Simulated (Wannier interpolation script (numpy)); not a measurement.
# Spin Hall conductivity of BaHg

BaHg, cubic, space group Pm3̄m (No. 221), with a = 4.179 Å. Bands with spin–orbit coupling from PBEsol in the unnamed code were turned into Wannier functions on 4 × 4 × 4 k-points and interpolated to 76 × 76 × 76 for the sum, with Fermi occupations at 300 K. The component σ^z_xy gives the flow along x of spin along z when the field points along y; the unit is (ħ/e) S/cm, and numbers given in ħ/2e are twice as large. In this cubic crystal one number holds for every such set of perpendicular axes, up to the sign.

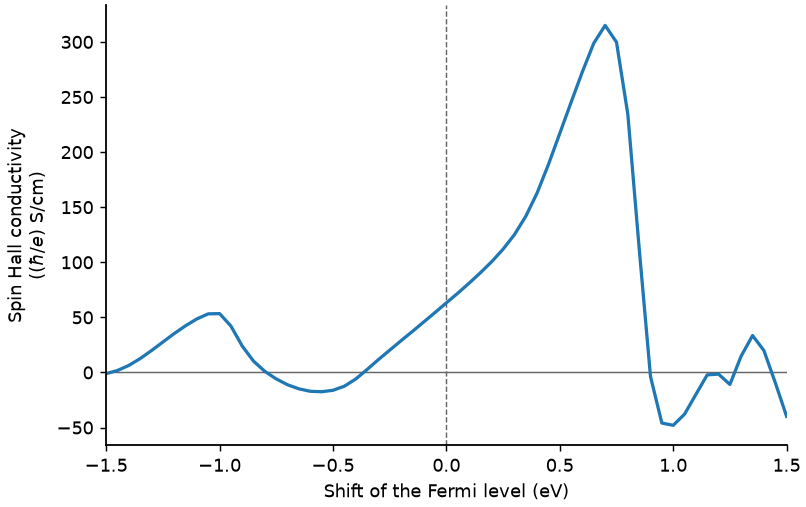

The spin Hall conductivity of the neutral crystal, at zero shift, is 63 (ħ/e) S/cm. A shift by up to 0.1 eV either way takes it anywhere between 46 and 81 (ħ/e) S/cm. The curve lies farthest from zero at +0.70 eV, with 315 (ħ/e) S/cm. Quantum ESPRESSO, with its own potentials, gives 54 (ħ/e) S/cm for the same cell, so the digits say more than the method can. Small kinks in the curve can come from the finite mesh. The horizontal axis shifts the Fermi level through fixed bands, a rough stand-in for doping or alloying. Impurity scattering (skew scattering, side jump) isn't included. Whether BaHg takes this structure at room conditions isn't tested here.

Values given without a source come from calculations.

Measured cost: 60 s on 2 threads of Arm Neoverse V1, shared host (Wannier interpolation script, sums over meshes up to 76×76×76, PBEsol, spin-orbit, BaHg, 2 atoms, k-mesh 4×4×4, cutoff 420 eV). The earlier runs whose files it reads are not counted.
